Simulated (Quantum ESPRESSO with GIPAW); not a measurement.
# How far the functional moves the shieldings of RbH

RbH (space group Fm3̄m, No. 225). The magnetic shielding tensors come from the GIPAW calculations (PBEsol, Wu-Cohen and BLYP, Quantum ESPRESSO), after the atoms had been relaxed in the given cell. Atoms, cutoff and mesh are the same in all of them. The shieldings leave out the macroscopic shape term, which is the same for all sites.

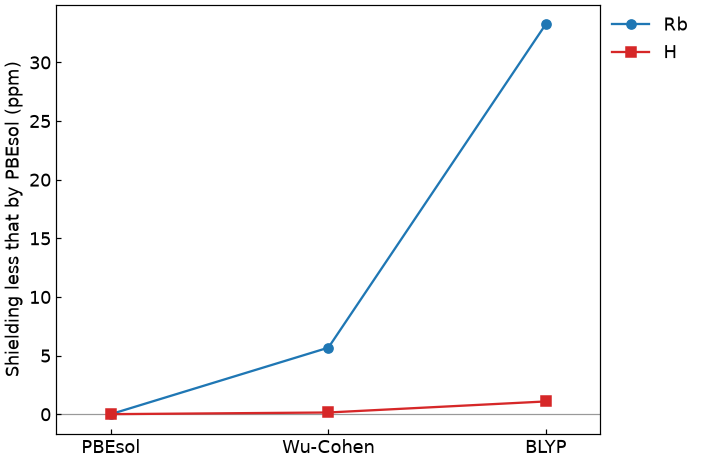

| site | neighbours | PBEsol (ppm) | Wu-Cohen (ppm) | BLYP (ppm) |
| --- | --- | --- | --- | --- |
| Rb | six H at 3.02 Å | 2999.5 | 3005.2 | 3032.8 |
| H | six Rb at 3.02 Å | 19.42 | 19.57 | 20.51 |

Rb answers more to the functional: its shielding spans 33.3 ppm, that of H only 1.1 ppm. Shieldings of different functionals shouldn't be mixed: a shift needs its reference from the same one.

Wall times in the study that this comes from, which may hold more runs than are used here (RbH, 2 atoms, k-mesh 7×7×7, cutoff 55 Ry), all on 4 MPI ranks of Arm Neoverse V1, shared host:

| program | run | level | wall time |
| --- | --- | --- | --- |
| Quantum ESPRESSO's pw.x | SCF | PBEsol | 4.9 s |
| Quantum ESPRESSO's gipaw.x | NMR shieldings | PBEsol | 27 s |
| Quantum ESPRESSO's pw.x | SCF | Wu-Cohen | 4.8 s |
| Quantum ESPRESSO's gipaw.x | NMR shieldings | Wu-Cohen | 26 s |
| Quantum ESPRESSO's pw.x | SCF | BLYP | 4.5 s |
| Quantum ESPRESSO's gipaw.x | NMR shieldings | BLYP | 27 s |

Each time is that of one step. Some steps read the files of earlier runs, which need not all be listed here.

[This study's Quantum ESPRESSO runs used a patched development version (8.0dev).]
